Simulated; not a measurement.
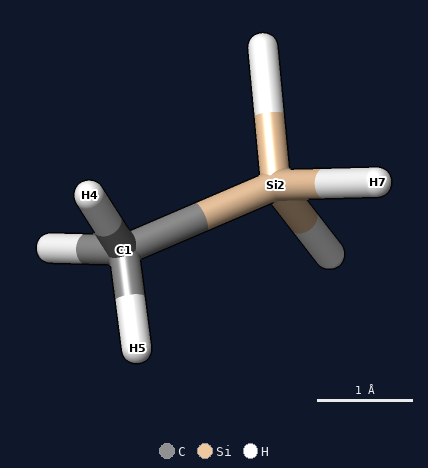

**Figure 1.** The starting structure (stick view, seen at a tilt; atoms are numbered from 1 in the order of the input).

# Geometry relaxation of CH₆Si

CH₆Si, computed with RKS PBE0-D4/def2-TZVP.

Figures and captions count atoms from 1; the log counts them from 0 in places.

**Input file**
```yaml
crystal:
  periodic: [false, false, false]
  atoms:
    - {symbol: C, position_ang: [-0.733614, -0.704349, 1.025223]}
    - {symbol: Si, position_ang: [0.526212, 0.139390, -0.043292]}
    - {symbol: H, position_ang: [-0.451172, -1.745854, 1.191819]}
    - {symbol: H, position_ang: [-1.722509, -0.685524, 0.563836]}
    - {symbol: H, position_ang: [-0.797301, -0.209299, 1.996375]}
    - {symbol: H, position_ang: [1.898980, 0.157598, 0.513711]}
    - {symbol: H, position_ang: [0.144614, 1.565399, -0.331085]}
    - {symbol: H, position_ang: [0.608312, -0.487864, -1.407471]}
basis:
  gaussian: {orbitals: def2-TZVP}
hamiltonian: {xc: pbe0, dispersion: d4}
relax: {f_tol: 0.005, max_steps: 200}
```

Launch command:
```bash
dft run in.yaml --threads 4 --pin off --events-out ev --progress --plain --max-ram 9574MiB
```

**The program's output**
```
Functional definition: PBE0
  name "PBE0"
  cite "Adamo & Barone, J. Chem. Phys. 110, 6158 (1999) doi:10.1063/1.478522"
  cite "Perdew, Burke & Ernzerhof, Phys. Rev. Lett. 77, 3865 (1996) doi:10.1103/PhysRevLett.77.3865"
  parent pbe
  parameter a = 0.25
  parameter kappa = 0.804
  parameter beta = 0.06672455060314922
  exchange = (1 - a)*pbe_x(kappa = kappa, mu = beta*pi^2/3) + a*exact_x
  correlation = pbe_c(beta = beta)
712 factors; their error is unknown
mean field evaluation 1: about -9003.5381 eV, gradient 4.6e1 eV
mean field evaluation 2: about -9001.8905 eV, gradient 4.9e1 eV
mean field evaluation 4: about -9008.2765 eV, gradient 5.5e-1 eV
mean field evaluation 8: about -9008.3047 eV, gradient 1.0e-2 eV
mean field -9008.30466870 eV, -331.0490905264 hartree, gradient 3.9e-6 eV, S^2 0.000000; 0 other end points of the search recorded, 0 dependent functions left out
the calculation of the forces begins
reference -9008.30469710 eV, -331.0490915702 hartree; 13, 13 occupied and 91, 91 virtual orbitals, 712 factors
relax step   1: F+E_penalty+E_count = -9008.38890737 eV  Δ(F+E_penalty+E_count) = +0.000e0 eV  max|allowed force component| = 9.394e-1 eV/Å  Δτ_max = 0.0000 Å  (22 SCF iters, accepted)
these checks for a lower state are left out or cut short: starts, cluster_reference, orbital_swaps, neighbouring_geometries, increment
712 factors; their error is unknown
mean field evaluation 16: about -9008.3011 eV, gradient 1.0e-2 eV
mean field -9008.32839389 eV, -331.0499624113 hartree, gradient 2.3e-5 eV, S^2 0.000000; 0 other end points of the search recorded, 0 dependent functions left out
the calculation of the forces begins
reference -9008.32842256 eV, -331.0499634646 hartree; 13, 13 occupied and 91, 91 virtual orbitals, 712 factors
relax step   2: F+E_penalty+E_count = -9008.41279314 eV  Δ(F+E_penalty+E_count) = -2.389e-2 eV  max|allowed force component| = 1.328e-1 eV/Å  Δτ_max = 0.0452 Å  (26 SCF iters, accepted)
these checks for a lower state are left out or cut short: starts, cluster_reference, orbital_swaps, neighbouring_geometries, increment
712 factors; their error is unknown
mean field -9008.33068206 eV, -331.0500465000 hartree, gradient 2.3e-5 eV, S^2 0.000000; 0 other end points of the search recorded, 0 dependent functions left out
the calculation of the forces begins
reference -9008.33071073 eV, -331.0500475533 hartree; 13, 13 occupied and 91, 91 virtual orbitals, 712 factors
relax step   3: F+E_penalty+E_count = -9008.41493838 eV  Δ(F+E_penalty+E_count) = -2.145e-3 eV  max|allowed force component| = 8.618e-2 eV/Å  Δτ_max = 0.0198 Å  (26 SCF iters, accepted)
these checks for a lower state are left out or cut short: starts, cluster_reference, orbital_swaps, neighbouring_geometries, increment
712 factors; their error is unknown
mean field evaluation 32: about -9008.3311 eV, gradient 4.2e-5 eV
mean field -9008.33113187 eV, -331.0500630300 hartree, gradient 2.3e-5 eV, S^2 0.000000; 0 other end points of the search recorded, 0 dependent functions left out
the calculation of the forces begins
reference -9008.33116053 eV, -331.0500640833 hartree; 13, 13 occupied and 91, 91 virtual orbitals, 712 factors
relax step   4: F+E_penalty+E_count = -9008.41543285 eV  Δ(F+E_penalty+E_count) = -4.945e-4 eV  max|allowed force component| = 2.260e-3 eV/Å  Δτ_max = 0.0040 Å  (27 SCF iters, accepted)
```

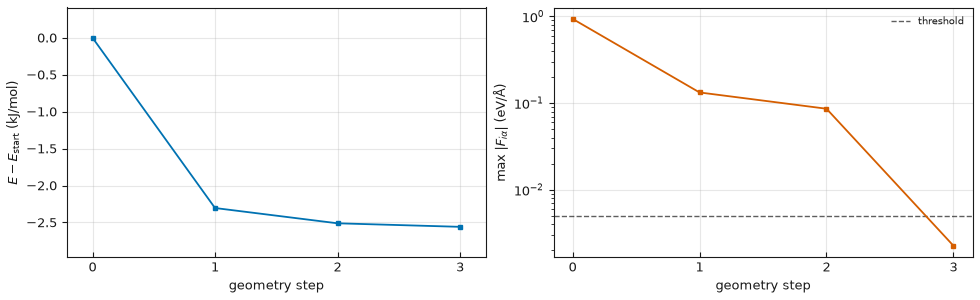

**Figure 2.** Progress of the relaxation, step by step (the first geometry is step 0 here and step 1 in the log).

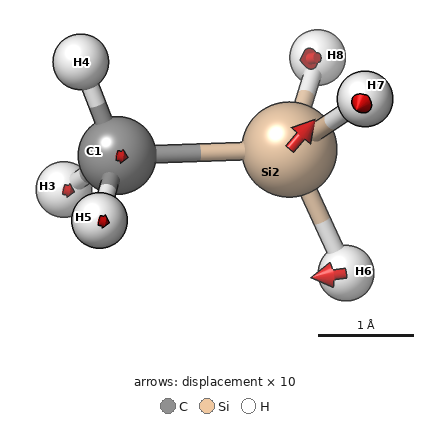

**Figure 3.** The starting structure with the displacements as red arrows, magnified 10 times (ball-and-stick view, seen at a tilt). The two geometries are laid on each other by the best rigid fit. The largest move after the best rigid fit is that of Si2, 0.043 Å. Largest moves by element: Si 0.043 Å, H 0.039 Å, C 0.013 Å. Among the contacts that change: Si2–H7 1.504 → 1.488 Å, C1–Si2 1.855 → 1.871 Å, Si2–H6 1.482 → 1.488 Å. Among the angles that change: H7–Si2–H8 103.6° → 108.2°, C1–Si2–H6 114.7° → 110.7°. After 3 geometry steps the energy has fallen by 2.56 kJ/mol. The largest force component goes from 0.94 to 0.0023 eV/Å. (Atoms are counted from 1 in the order of the input.)

```
712 factors; their error is unknown
mean field -9008.33113187 eV, -331.0500630300 hartree, gradient 2.6e-5 eV, S^2 0.000000; 1 other end points of the search recorded, 0 dependent functions left out
the calculation of the forces begins
reference -9008.33116053 eV, -331.0500640833 hartree; 13, 13 occupied and 91, 91 virtual orbitals, 712 factors
Total energy: -9008.41546151 eV, -331.0531620872 hartree
Atom 0 at    -0.722992    -0.699064     1.019823 Å, force     0.000374     0.000937    -0.001475 eV/Å
Atom 1 at     0.522373     0.158842    -0.081426 Å, force     0.000279    -0.000012     0.000158 eV/Å
Atom 2 at    -0.440615    -1.740754     1.186884 Å, force     0.001534    -0.002260    -0.000171 eV/Å
Atom 3 at    -1.716320    -0.685362     0.566033 Å, force    -0.001522     0.000361    -0.001398 eV/Å
Atom 4 at    -0.787069    -0.204805     1.991610 Å, force     0.000626     0.001772     0.001950 eV/Å
Atom 5 at     1.875059     0.139087     0.538651 Å, force    -0.001018    -0.000171    -0.000119 eV/Å
Atom 6 at     0.135343     1.577879    -0.307603 Å, force    -0.000036    -0.000754     0.000295 eV/Å
Atom 7 at     0.607742    -0.516328    -1.404857 Å, force    -0.000240     0.000127     0.000759 eV/Å
Dipole moment:    -0.115403    -0.079497     0.102045 e Å
```

**Trajectory as extended XYZ (Å, eV, eV/Å), 4 frames, from step=1 to step=4**
```
8
Properties=species:S:1:pos:R:3:forces:R:3 step=1 energy=-9008.38891
C    -0.7336   -0.7043    1.0252    0.0175  -0.1141   0.2231
Si    0.5262    0.1394   -0.0433    0.0126   0.5011  -0.9394
H    -0.4512   -1.7459    1.1918   -0.0415  -0.0257   0.0308
H    -1.7225   -0.6855    0.5638    0.0185   0.0202  -0.0305
H    -0.7973   -0.2093    1.9964   -0.0417  -0.0254   0.0310
H     1.8990    0.1576    0.5137    0.0302  -0.0948   0.1928
H     0.1446    1.5654   -0.3311    0.0182  -0.1993   0.2108
H     0.6083   -0.4879   -1.4075   -0.0137  -0.0619   0.2813
8
Properties=species:S:1:pos:R:3:forces:R:3 step=2 energy=-9008.41279
C    -0.7183   -0.6970    1.0177   -0.0856  -0.0580   0.0749
Si    0.5173    0.1582   -0.0824    0.1120   0.0907  -0.1249
H    -0.4383   -1.7393    1.1855   -0.0015   0.0019  -0.0092
H    -1.7087   -0.6801    0.5594   -0.0450  -0.0173   0.0136
H    -0.7844   -0.2035    1.9899   -0.0029   0.0054  -0.0068
H     1.8690    0.1375    0.5389    0.0172   0.0082  -0.0078
H     0.1292    1.5867   -0.2946    0.0296  -0.1328  -0.0312
H     0.6076   -0.5330   -1.4053   -0.0237   0.1020   0.0914
8
Properties=species:S:1:pos:R:3:forces:R:3 step=3 energy=-9008.41494
C    -0.7253   -0.7006    1.0218    0.0862   0.0591  -0.0760
Si    0.5235    0.1597   -0.0825   -0.0808  -0.0554   0.0709
H    -0.4419   -1.7412    1.1879    0.0069  -0.0294   0.0053
H    -1.7172   -0.6862    0.5673   -0.0290  -0.0005  -0.0117
H    -0.7882   -0.2058    1.9923   -0.0027   0.0132   0.0278
H     1.8742    0.1407    0.5351    0.0414  -0.0046   0.0266
H     0.1385    1.5765   -0.3089   -0.0186   0.0427  -0.0037
H     0.6100   -0.5135   -1.4039   -0.0033  -0.0251  -0.0392
8
Properties=species:S:1:pos:R:3:forces:R:3 step=4 energy=-9008.41543
C    -0.7230   -0.6991    1.0198    0.0004   0.0009  -0.0015
Si    0.5224    0.1588   -0.0814    0.0003   0.0000   0.0002
H    -0.4406   -1.7408    1.1869    0.0015  -0.0023  -0.0002
H    -1.7163   -0.6854    0.5660   -0.0015   0.0004  -0.0014
H    -0.7871   -0.2048    1.9916    0.0006   0.0018   0.0019
H     1.8751    0.1391    0.5387   -0.0010  -0.0002  -0.0001
H     0.1353    1.5779   -0.3076    0.0000  -0.0008   0.0003
H     0.6077   -0.5163   -1.4049   -0.0002   0.0001   0.0008
```

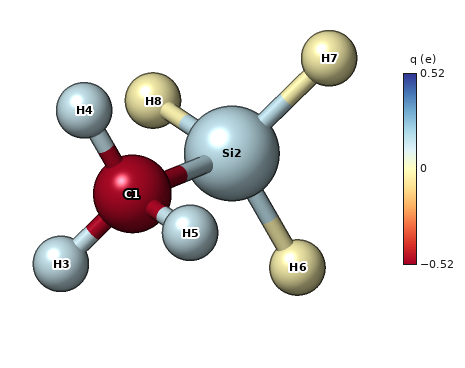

**Figure 4.** Mulliken charges, as the colour of each atom (ball-and-stick view, seen at a tilt; atoms are numbered from 1 in the order of the input; Mulliken charges depend strongly on the basis). By element: C −0.50, Si +0.16 and H −0.03 to +0.14 e.

**Results in brief**

- outcome: converged
- total energy: −9008.4155 eV
- mean-field energy: −9008.3312 eV
- dispersion energy: −0.0843 eV
- SCF solution under orbital rotations: stable
- largest force (length of the vector) at the end: 0.003 eV/Å
- dipole moment: 0.83 D
- hardware: 4 threads of Arm Neoverse V1, 23 GiB of memory available, shared host
- wall time: 3 s (CPU time 11 s)
- peak memory: 0.47 GiB
